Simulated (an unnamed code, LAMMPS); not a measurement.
**Energy and forces of liquid Mg44Si45Fe11 (at. %) at 1400 K (62 atoms)**

Wanted: forces and levels of liquid Mg44Si45Fe11 (at. %) at 1400 K (62 atoms).

Calculated with the unnamed code; Kohn-Sham DFT, PBEsol, PAW (set soft_2), plane waves.

## 1. Set-up

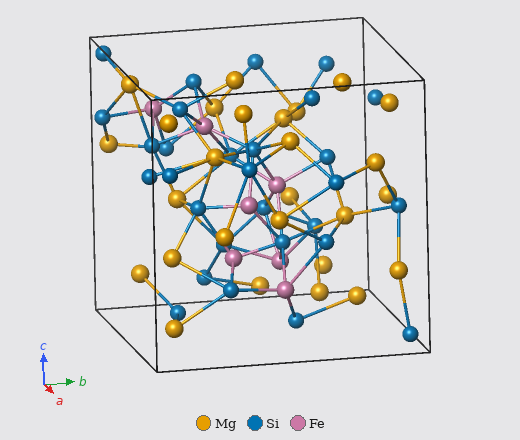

The starting structure, seen slightly off an axis (magnesium orange, silicon blue, iron pink). Bonds to atoms that aren't drawn are left out. Some periodic images of atoms are drawn too.

The cell holds 62 atoms: 27 Mg, 28 Si and 7 Fe. Its edges and angles: a = 11.719 Å, b = 11.719 Å, c = 11.719 Å, α = 90.0°, β = 90.0°, γ = 90.0°. 62 atoms (27 Mg, 28 Si, 7 Fe) placed at random at 2.32 g/cm³, melted at 2000 K for 10 ps at fixed volume with the MEAM Al-Si-Mg-Cu-Fe potential (Jelinek et al., Phys. Rev. B 85, 245102 (2012)). Snapshot at the end of a hold of 10 ps at 1400 K and zero pressure.

Limits known from the start: The starting topology of bonds comes from the classical model, and needn't be the one that DFT or experiment would give. Only the Γ point is sampled, in a cell whose shortest periodic width is 12 Å.

## 2. Making the structure

A classical potential supplies the starting structure, since it reaches far longer times than DFT.

This step: classical MD, MEAM Al-Si-Mg-Cu-Fe potential (Jelinek et al., Phys. Rev. B 85, 245102 (2012)) (LAMMPS 22 Jul 2025 - Update 4).

Input file in.lmp:

```
# melt-quench of Mg27Si28Fe7
units metal
atom_style atomic
boundary p p p
region box block 0 10.9515 0 10.9515 0 10.9515
create_box 3 box
mass 1 24.3050   # Mg
mass 2 28.0850   # Si
mass 3 55.8450   # Fe
create_atoms 1 random 27 83463 NULL overlap 1.99 maxtry 2000
create_atoms 2 random 28 83470 NULL overlap 1.99 maxtry 2000
create_atoms 3 random 7 83477 NULL overlap 1.99 maxtry 2000
pair_style meam
pair_coeff * * library.meam AlS SiS MgS CuS FeS AlSiMgCuFe.meam MgS SiS FeS
neigh_modify delay 0 every 1 check yes
thermo_style custom step time temp pe press density
thermo_modify norm yes
timestep 0.002
thermo 100
min_style cg
minimize 1e-4 1e-4 200 2000
reset_timestep 0
velocity all create 2000 83464 mom yes dist gaussian
fix lim all nve/limit 0.05
fix lan all langevin 2000 2000 0.2 83465 zero yes
thermo 500
run 1000 post no
unfix lim
unfix lan
thermo 833
fix md all nvt temp 2000 2000 0.2
run 5000 post no
unfix md
thermo 833
fix md all npt temp 2000 1400 0.2 iso 0 0 2
run 2500 post no
unfix md
compute msd all msd com yes
thermo 1250
fix md all npt temp 1400 1400 0.2 iso 0 0 2
run 5000 post no
print "== T1400: mean square displacement over the hold $(c_msd[4]:%.2f) A^2"
unfix md
uncompute msd
write_dump all custom T1400.dump id type xs ys zs modify sort id
```

Run with:

```
$ lmp -in in.lmp -log none -nocite
```

Numbers of over 12 decimals in the logs are rounded to 6 here.

What it wrote:

```text
LAMMPS (22 Jul 2025 - Update 4)
Created orthogonal box = (0 0 0) to (10.9515 10.9515 10.9515)
Created 27 atoms
Created 28 atoms
Created 7 atoms
   Step          Time           Temp          PotEng         Press         Density
         0   0              0             -1.6475151      202804.91      2.3180682
        39   0.078          0             -2.8025789     -1413.3564      2.3180682
Minimization stats:
  Stopping criterion = energy tolerance
  Energy initial, next-to-last, final =
       -1.647515104865  -2.80247926130629  -2.80257892612616
  Force two-norm initial, final = 56.909297 3.8759141
  Iterations, force evaluations = 39 60
   Step          Time           Temp          PotEng         Press         Density
         0   0              2000          -2.8025789      11410.621      2.3180682
       500   1              2059.2727     -2.709856       30073.013      2.3180682
      1000   2              1799.4959     -2.7508868      30949.613      2.3180682
   Step          Time           Temp          PotEng         Press         Density
      1000   2              1799.4959     -2.7508868      30949.613      2.3180682
      1666   3.332          1763.9478     -2.7365515      19771.926      2.3180682
      2499   4.998          1951.9839     -2.6906037      19460.711      2.3180682
      3332   6.664          2116.9685     -2.73137        30766.135      2.3180682
      4165   8.33           1819.4758     -2.7174291      38700.365      2.3180682
      4998   9.996          1889.2706     -2.6648331      34297.513      2.3180682
      5831   11.662         1788.1101     -2.7186654      29899.911      2.3180682
[... 1 line left out ...]
   Step          Time           Temp          PotEng         Press         Density
[... 5 lines left out ...]
   Step          Time           Temp          PotEng         Press         Density
[... 2 lines left out ...]
     10000   20             1464.6331     -2.8522772     -7320.7401      2.1584556
     11250   22.5           1415.3479     -2.7575655     -25095.298      1.9431948
     12500   25             1636.0488     -2.8236122     -1724.0971      2.0695685
     13500   27             1189.8861     -2.7259369     -9628.3395      1.8918698
== T1400: mean square displacement over the hold 24.07 A^2
```

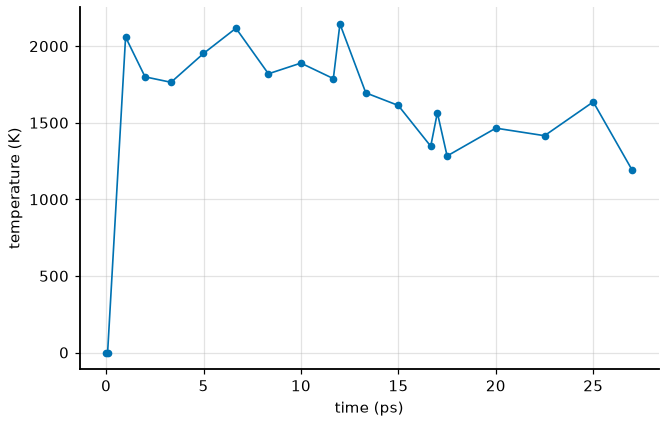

Temperature against time.

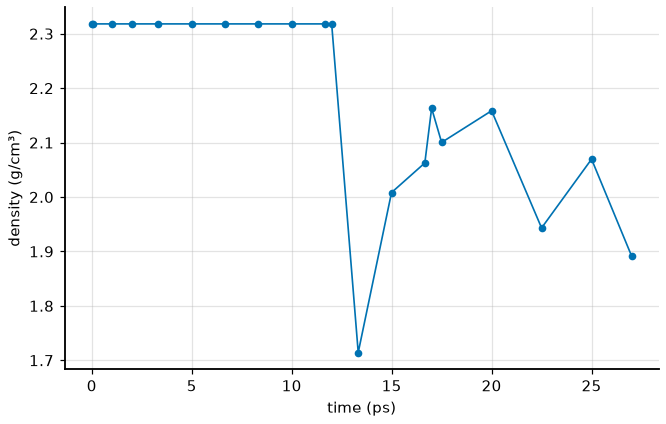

Density against time.

## 3. Plane-wave single point

The electrons are solved once, with the atoms held.

Input file input.yaml:

```yaml
crystal:
  lattice:
    - [11.71886, 0.0, 0.0]
    - [0.0, 11.71886, 0.0]
    - [0.0, 0.0, 11.71886]
  atoms:
    - { symbol: Mg, position: [0.7486, 0.56082, 0.74998] }
    - { symbol: Mg, position: [0.36566, 0.06304, 0.90748] }
    - { symbol: Mg, position: [0.89728, 0.28037, 0.45212] }
    - { symbol: Mg, position: [0.02922, 0.82931, 0.11047] }
    - { symbol: Mg, position: [0.33302, 0.23322, 0.46599] }
    - { symbol: Mg, position: [0.58266, 0.3992, 0.94811] }
    - { symbol: Mg, position: [0.11516, 0.42485, 0.73768] }
    - { symbol: Mg, position: [0.81985, 0.93085, 0.26499] }
    - { symbol: Mg, position: [0.64817, 0.30651, 0.68615] }
    - { symbol: Mg, position: [0.87854, 0.36265, 0.89482] }
    - { symbol: Mg, position: [0.78919, 0.86235, 0.65977] }
    - { symbol: Mg, position: [0.10337, 0.72655, 0.69835] }
    - { symbol: Mg, position: [0.92934, 0.07725, 0.89223] }
    - { symbol: Mg, position: [0.70667, 0.1311, 0.08286] }
    - { symbol: Mg, position: [0.59064, 0.15449, 0.3137] }
    - { symbol: Mg, position: [0.03386, 0.05339, 0.6129] }
    - { symbol: Mg, position: [0.8176, 0.7399, 0.9697] }
    - { symbol: Mg, position: [0.3021, 0.7538, 0.07918] }
    - { symbol: Mg, position: [0.01665, 0.71459, 0.36831] }
    - { symbol: Mg, position: [0.84691, 0.49326, 0.48747] }
    - { symbol: Mg, position: [0.52153, 0.80447, 0.40737] }
    - { symbol: Mg, position: [0.39264, 0.99089, 0.44084] }
    - { symbol: Mg, position: [0.62488, 0.95311, 0.83442] }
    - { symbol: Mg, position: [0.27964, 0.10408, 0.18864] }
    - { symbol: Mg, position: [0.54838, 0.83654, 0.11628] }
    - { symbol: Mg, position: [0.32564, 0.63009, 0.7322] }
    - { symbol: Mg, position: [0.14776, 0.57057, 0.08002] }
    - { symbol: Si, position: [0.74064, 0.68563, 0.36908] }
    - { symbol: Si, position: [0.51873, 0.47504, 0.67237] }
    - { symbol: Si, position: [0.53935, 0.68926, 0.85076] }
    - { symbol: Si, position: [0.83888, 0.96466, 0.03295] }
    - { symbol: Si, position: [0.06024, 0.25676, 0.5881] }
    - { symbol: Si, position: [0.68492, 0.96609, 0.47004] }
    - { symbol: Si, position: [0.55587, 0.20243, 0.84937] }
    - { symbol: Si, position: [0.27432, 0.74875, 0.31637] }
    - { symbol: Si, position: [0.04026, 0.85428, 0.85026] }
    - { symbol: Si, position: [0.47383, 0.75482, 0.61529] }
    - { symbol: Si, position: [0.46365, 0.19868, 0.0802] }
    - { symbol: Si, position: [0.20141, 0.35584, 0.1381] }
    - { symbol: Si, position: [0.29279, 0.44196, 0.60122] }
    - { symbol: Si, position: [0.56862, 0.08219, 0.61263] }
    - { symbol: Si, position: [0.54728, 0.56803, 0.33265] }
    - { symbol: Si, position: [0.26664, 0.31744, 0.87577] }
    - { symbol: Si, position: [0.33922, 0.39932, 0.28799] }
    - { symbol: Si, position: [0.53407, 0.26576, 0.47621] }
    - { symbol: Si, position: [0.71646, 0.33883, 0.21144] }
    - { symbol: Si, position: [0.03059, 0.59676, 0.87413] }
    - { symbol: Si, position: [0.56699, 0.60757, 0.04652] }
    - { symbol: Si, position: [0.89889, 0.69216, 0.62317] }
    - { symbol: Si, position: [0.19237, 0.99774, 0.75112] }
    - { symbol: Si, position: [0.79634, 0.10719, 0.66746] }
    - { symbol: Si, position: [0.34792, 0.14234, 0.67232] }
    - { symbol: Si, position: [0.28307, 0.5615, 0.39878] }
    - { symbol: Si, position: [0.89229, 0.37752, 0.69172] }
    - { symbol: Si, position: [0.15966, 0.01312, 0.97711] }
    - { symbol: Fe, position: [0.43892, 0.57664, 0.5163], spin: 2.2 }
    - { symbol: Fe, position: [0.1605, 0.19148, 0.76187], spin: 2.2 }
    - { symbol: Fe, position: [0.68685, 0.54451, 0.19101], spin: 2.2 }
    - { symbol: Fe, position: [0.53502, 0.3908, 0.28368], spin: 2.2 }
    - { symbol: Fe, position: [0.42103, 0.31989, 0.74748], spin: 2.2 }
    - { symbol: Fe, position: [0.59403, 0.43874, 0.48732], spin: 2.2 }
    - { symbol: Fe, position: [0.37793, 0.59531, 0.22261], spin: 2.2 }
magnetization:
  spin_polarized: true
kpoints:
  mp_grid: { grid: [1, 1, 1] }
hamiltonian:
  xc: pbesol
scf:
  occupations: { method: gaussian, width: 0.05 }
  lower_state_search: "off"
output:
  forces: true
  stress: true
  populations: true
  dos:
    method: { smearing: { sigma: 0.15 } }
    de: 0.1
    projected: { site_lists: { Fe: [Fe], Mg: [Mg], Si: [Si] } }
  eigenvalues: true
  write_density: true
  write_potential: true
  volumetric_format: npy
```

Run with:

```
$ dft run input.yaml --threads 8 --pin off --max-ram 15872MiB --backend cpu --events-out ev --progress --plain --runs-dir out
```

What it wrote:

```text
Engine: dft, aarch64-unknown-linux-gnu
Pseudopotentials: kind: paw
Pseudopotential: Mg, paw, valence charge 10, recommended cutoff 420 eV (normal), Mg.paw
Pseudopotential: Si, paw, valence charge 4, recommended cutoff 420 eV (normal), Si.paw
Pseudopotential: Fe, paw, valence charge 16, recommended cutoff 420 eV (normal), Fe.paw
[... 3 lines on functional and potentials left out ...]
Crystal: 62 atoms, lattice volume = 1609.371 Å³
Basis set: ecut = 420 eV, 31439 PW (Γ), exchange–correlation on 160×160×160 points (8 copies of the dense FFT grid, shifted against one another)
Bands: 317, of which v1, the nominal top of the filled ones, is band 247 counted from 1 (246 counted from 0)
Symmetry: 1 space group operations
Space group: P1 (ITA 1), of the structure as read, at distance tolerance 1.2e-4 Å
Magnetic group: BNS 1.1 (UNI 1), of the structure as read, at distance tolerance 1.2e-4 Å
k-points: 1
[... 10 lines on functional and potentials left out ...]
Initial density: superposition of atomic densities (chi_scale 0.1, normalization cell)
Starting moments: Σ|m| = 15.4 μB on 7 of 62 sites
Initial wavefunctions: pseudopotential atomic-orbital guess
Functional: x = pbesol(κ = 0.804, μ = 0.123457), c = pbesol(β = 0.046)
SCF iter   1: F=—  HF=-100181.452069 eV  |F-HF|=—  |Δ(HF+E_count)|=         —  Δρ=1.05e-1 (↑2.64e-2 ↓1.05e-1)  dr2=7.37e2  dr2_m=2.49e1  M=3.231 μB ∫|m|=5.075 μB  β_m=0.30  ethr=3.10e-3  ⟨swp⟩=6.0  Hψ=2466  notcnv=0  defer=32
preconditioner: auto → Kerker (q_TF=auto, 2.241 Å⁻¹)  [metal: Δε(μ)=0.020 eV  Ē_g=6.193 eV  σ=0.050 eV  W_gap=0.23  n_scr=304 (ndim 8)  ℏωp=13.8 eV  f_vac=0.043  D(μ)=25.08/eV (n_scr^D=122)]
spin=Collinear: Kerker preconditioning applied to the charge; magnetization (m = ρ↑ − ρ↓) channel mixes plain (no charge-response kernel on spin).
SCF iter   2: F=—  HF=-100193.370346 eV  |F-HF|=—  |Δ(HF+E_count)|=    1.19e1  Δρ=1.37e-1 (↑1.37e-1 ↓9.45e-2)  dr2=1.01e3  dr2_m=7.01e0  M=6.465 μB ∫|m|=9.213 μB  β_m=0.30  ethr=3.10e-3  ⟨swp⟩=6.0  Hψ=1403  notcnv=0  defer=118
SCF iter   3: F=—  HF=-100152.096115 eV  |F-HF|=—  |Δ(HF+E_count)|=    4.13e1  Δρ=5.14e-2 (↑2.06e-2 ↓5.14e-2)  dr2=2.77e2  dr2_m=4.67e0  M=4.144 μB ∫|m|=6.747 μB  β_m=0.30  ethr=3.10e-3  ⟨swp⟩=3.0  Hψ=1280  notcnv=0  defer=109
SCF iter   4: F=—  HF=-100150.887444 eV  |F-HF|=—  |Δ(HF+E_count)|=    1.21e0  Δρ=7.21e-2 (↑6.99e-2 ↓7.21e-2)  dr2=4.70e2  dr2_m=3.26e0  M=5.183 μB ∫|m|=7.721 μB  β_m=0.30  ethr=3.10e-3  ⟨swp⟩=3.5  Hψ=1272  notcnv=0  defer=114
SCF iter   5: F=—  HF=-100148.361856 eV  |F-HF|=—  |Δ(HF+E_count)|=    2.53e0  Δρ=6.77e-2 (↑6.77e-2 ↓6.75e-2)  dr2=5.50e2  dr2_m=1.54e0  M=9.205 μB ∫|m|=10.967 μB  β_m=0.30  ethr=3.10e-3  ⟨swp⟩=5.0  Hψ=1895  notcnv=0  defer=110
SCF iter   6: F=—  HF=-100137.337149 eV  |F-HF|=—  |Δ(HF+E_count)|=    1.10e1  Δρ=3.57e-2 (↑3.11e-2 ↓3.57e-2)  dr2=1.06e2  dr2_m=1.28e0  M=8.671 μB ∫|m|=11.699 μB  β_m=0.30  ethr=3.10e-3  ⟨swp⟩=4.0  Hψ=1781  notcnv=0  defer=107
SCF iter   7: F=—  HF=-100135.144890 eV  |F-HF|=—  |Δ(HF+E_count)|=    2.19e0  Δρ=1.23e-2 (↑1.05e-2 ↓1.23e-2)  dr2=1.22e1  dr2_m=3.57e-1  M=7.818 μB ∫|m|=10.688 μB  β_m=0.30  ethr=3.10e-3  ⟨swp⟩=3.5  Hψ=1614  notcnv=0  defer=106
SCF iter   8: F=—  HF=-100135.445221 eV  |F-HF|=—  |Δ(HF+E_count)|=   3.00e-1  Δρ=2.67e-2 (↑1.30e-2 ↓2.67e-2)  dr2=3.28e1  dr2_m=1.24e0  M=9.478 μB ∫|m|=12.443 μB  β_m=0.30  ethr=2.46e-3  ⟨swp⟩=4.0  Hψ=686  notcnv=0  defer=106
SCF iter   9: F=—  HF=-100135.158003 eV  |F-HF|=—  |Δ(HF+E_count)|=   2.87e-1  Δρ=2.18e-2 (↑8.94e-3 ↓2.18e-2)  dr2=1.82e1  dr2_m=1.20e0  M=10.205 μB ∫|m|=13.359 μB  β_m=0.30  ethr=2.46e-3  ⟨swp⟩=2.0  Hψ=753  notcnv=0  defer=110
[...]
SCF iter  59: F=—  HF=-100134.930925 eV  |F-HF|=—  |Δ(HF+E_count)|=   4.35e-8  Δρ=5.99e-6 (↑1.85e-6 ↓5.99e-6)  dr2=1.36e-6  dr2_m=7.78e-8  M=11.564 μB ∫|m|=16.267 μB  β_m=0.44  ethr=2.02e-11  ⟨swp⟩=18.5  Hψ=4661  notcnv=0  recentre
SCF iter  60: F=—  HF=-100134.930925 eV  |F-HF|=—  |Δ(HF+E_count)|=   1.62e-8  Δρ=5.69e-6 (↑2.04e-6 ↓5.69e-6)  dr2=1.28e-6  dr2_m=6.31e-8  M=11.565 μB ∫|m|=16.267 μB  β_m=0.29  ethr=2.17e-11  ⟨swp⟩=2.0  Hψ=1020  notcnv=0
SCF iter  61: F=—  HF=-100134.930925 eV  |F-HF|=—  |Δ(HF+E_count)|=   2.43e-8  Δρ=7.71e-6 (↑3.15e-6 ↓7.71e-6)  dr2=2.49e-6  dr2_m=9.88e-8  M=11.565 μB ∫|m|=16.267 μB  β_m=0.19  ethr=2.17e-11  ⟨swp⟩=2.0  Hψ=1023  notcnv=0
SCF iter  62: F=—  HF=-100134.930925 eV  |F-HF|=—  |Δ(HF+E_count)|=   3.43e-8  Δρ=4.89e-6 (↑2.02e-6 ↓4.89e-6)  dr2=9.55e-7  dr2_m=4.78e-8  M=11.565 μB ∫|m|=16.267 μB  β_m=0.13  ethr=2.17e-11  ⟨swp⟩=2.0  Hψ=938  notcnv=0
SCF iter  63: F=-100134.930925 eV  HF=-100134.930925 eV  |F-HF|=4.87e-8  |Δ(HF+E_count)|=   2.26e-8  Δρ=1.41e-6 (↑8.42e-7 ↓1.41e-6)  dr2=6.37e-8  dr2_m=9.66e-9  M=11.565 μB ∫|m|=16.267 μB  ethr=2.02e-11  ⟨swp⟩=5.5  Hψ=3094  notcnv=0
SCF 1 converged in 63 iterations: F = -100134.930925 eV  dr2 = 6.37e-8
[...]
SCF converged after 63 iterations
Magnetization: 11.5647 μB (252.7824 up, 241.2176 down)
Absolute magnetization: 16.2888 μB (∫|ρ↑−ρ↓|, with the PAW one-centre terms)
Spin contamination: 1.8539 ħ² per cell (⟨S²⟩ above its minimum at these occupations)
Per-site moments (μB) at R_I (Å): [(-0.00635034, 1.143103), (-0.00139786, 1.078502), (0.021633, 1.032311), (-0.00116007, 1.189587), (0.011798, 0.985768), [...]
Free energy (F): -100134.930925 eV
Harris-Foulkes:  -100134.930925 eV  (|F-HF|=4.87e-8)
Internal energy: -100134.889484 eV  (E = F + TS)
E sigma→0 (E₀):  -100134.910204 eV
Entropy (-TS):   -0.041441 eV (-0.668 meV/atom)
Fermi energy:    4.451737 eV
--- Per-component energies (eV) ---
  E_band       = -13034.683352
  E_kinetic    = 5508.169346
  E_local      = -87851.751479  (includes V_loc(G=0)·N_el)
  E_nonlocal   = 4876.738681
  E_hartree    = 35306.339456
  E_xc         = -3052.990653
  E_vxc        = -3278.834499  (∫ρ·V_xc dr)
  E_paw        = -30912.504760  (= ΣΔE_a)
  E_vpaw       = -2901.678977  (= ΣTr[D̂ρ^β])
  E_aug_tail   = 0.005957  (compensation charges beyond the density's cutoff)
  E_ewald      = -24012.623424
  E_core_change = 3.727391  (= ΣΔE_core)
  E_smearing   = -0.041441  (= −TS)
  E_closure    = 0.000000  (closes the sum)
  Σ components = -100134.930925   (vs F -100134.930925, Δ=0.00e0)
--- Forces (eV/Å), atoms counted from 1 ---
  atom   1  Mg    -0.31995345     0.55261122     0.08710918
  atom   2  Mg     0.29805707     0.10666773    -0.00035560
  atom   3  Mg    -0.72067056    -1.28929037    -0.53822843
  atom   4  Mg     0.23962849     0.28995207    -0.16832186
  atom   5  Mg    -1.99890290     0.49990944    -0.42498602
  atom   6  Mg    -0.26300243     0.28649514     0.37818983
  atom   7  Mg    -0.00909776     0.40412389     0.24673562
  atom   8  Mg    -0.40631698    -0.27119172     0.15528061
  atom   9  Mg     1.46685646    -0.25934201    -0.80093898
  atom  10  Mg    -0.10918666    -0.06970141     1.60955564
  atom  11  Mg    -0.61489005     0.92845266     0.00827157
  atom  12  Mg     0.47768708    -0.37139032    -1.23167071
  atom  13  Mg     0.99225729     0.97034446    -1.44704913
  atom  14  Mg    -0.37615850     0.45120420    -0.32677951
[...]
atom  61  Fe    -0.04855058     1.40424847    -0.15084050
  atom  62  Fe     0.73235308    -0.27333061     0.33606186
  max |Σ_I F_I| component: 6.59e-5 eV/Å
--- Stress (GPa, compression-positive) ---
       -5.210155      -0.674227      -0.915373
       -0.674226      -4.925410       0.365789
       -0.915373       0.365788      -5.940989
  P = ⅓ Tr σ = -5.3589 GPa (-53.589 kbar)
--- Band table (eV) ---
  k-point 0 ↑: bands = ["-83.3908", "-83.1507", "-82.9970", "-82.9229", [... 301 levels ...], "7.6205", "7.6497", "7.7171", "7.8385", "7.8629", "7.9519", "8.0197", "8.0363", "8.0989", "8.1512", "8.1766", "8.2286"]
  k-point 0 ↓: bands = ["-81.2236", "-81.0900", "-80.9890", "-80.9488", [... 301 levels ...], "7.7217", "7.7350", "7.8361", "7.9169", "7.9478", "8.0336", "8.0848", "8.1358", "8.1840", "8.1958", "8.2552", "8.3320"]
--- Löwdin populations: 62 sites ---
  site symbol       q [e]    m [muB]
     0     Mg      8.8849    -0.0142
     1     Mg      8.7646    -0.0133
     2     Mg      9.0023     0.0866
[...]
61     Fe     15.6912     2.0594
  spilling = 0.015993 (of n_electrons = 494.000000)
```

Run time: 66 s. Hardware: 8 threads of Arm Neoverse V1, shared host; peak memory 2.9 GiB.

The run gave:

```yaml
free_energy: -100134.9309 eV
free_energy_per_atom: -1615.0795 eV/atom
scf_cycles: 63
pressure: -5.359 GPa
r_m_s_force_component: 0.6955 eV/Å
longest_force: 2.39 eV/Å
fermi_energy: 4.452 eV
levels_partly_filled_by_over_2_per_cent: 5
total_moment: 11.56 μB
absolute_moment: 16.29 μB
spilling_of_the_projection: 0.01599
```

Neighbours are counted within 2.98 Å (Si-Si), 3.35 Å (Si-Mg), 2.88 Å (Si-Fe), 2.58 Å (Fe-Fe), cutoffs set anew for this text.

Length of the force by element and coordination:

```tsv
element	coordination	atoms	mean length of the force (eV/Å)	spread	least	most
Fe	all	7	1.10	0.280	0.633	1.41
Fe	4	3	0.813	0.134	0.633	0.954
Fe	5	3	1.39	0.0235	1.36	1.41
Fe	6	1	1.07	0	1.07	1.07
Mg	all	27	0.981	0.583	0.179	2.10
Mg	1	2	0.699	0.235	0.464	0.934
Mg	2	4	1.06	0.530	0.488	1.61
Mg	3	11	0.806	0.489	0.179	1.65
Mg	4	6	1.31	0.650	0.551	2.10
Mg	5	2	1.04	0.570	0.474	1.61
Mg	6	2	1.00	0.687	0.317	1.69
Si	all	28	1.15	0.558	0.302	2.39
Si	3	1	1.11	0	1.11	1.11
Si	4	4	0.716	0.257	0.355	1.05
Si	5	9	1.15	0.718	0.302	2.39
Si	6	8	1.26	0.475	0.416	1.91
Si	7	6	1.30	0.415	0.575	1.83
```

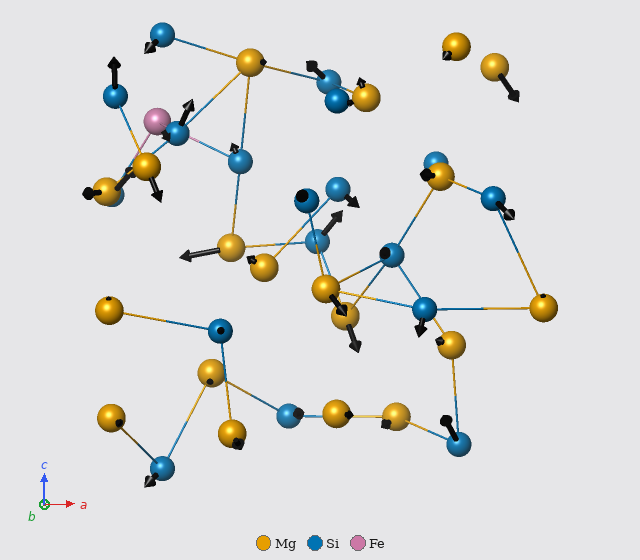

Forces as arrows; the longest in the cell is 2.39 eV/Å. Drawn is a slice 7 Å thick, seen along the normal of the ac plane. Bonds to atoms that aren't drawn are left out.

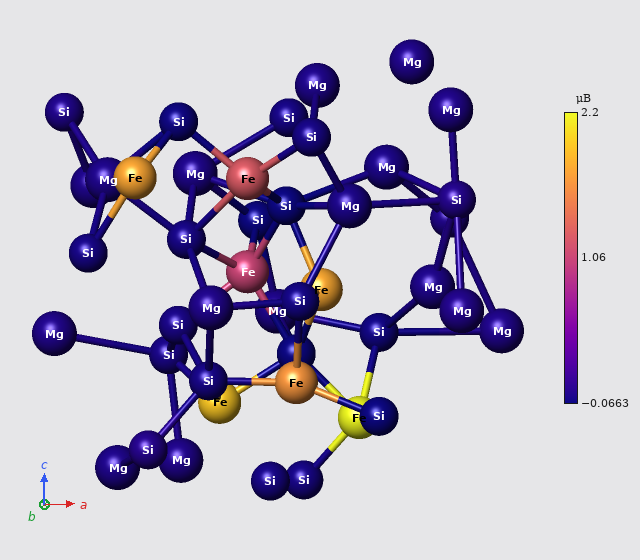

Atoms coloured by their magnetic moment. Drawn is a slice 8 Å thick, seen along the normal of the ac plane. Bonds to atoms that aren't drawn are left out.

(Part 1 of 2 ends here.)

[Logs are printed without paths, hosts, clocks, repeated set-up lines and the standing remarks that a program may print on its own settings, such as how far it seeks lower states.]

[Hosts, paths, dates, database ids (printed as entryN), source tags and the programs' standing remarks are cut or masked in the printed files.]
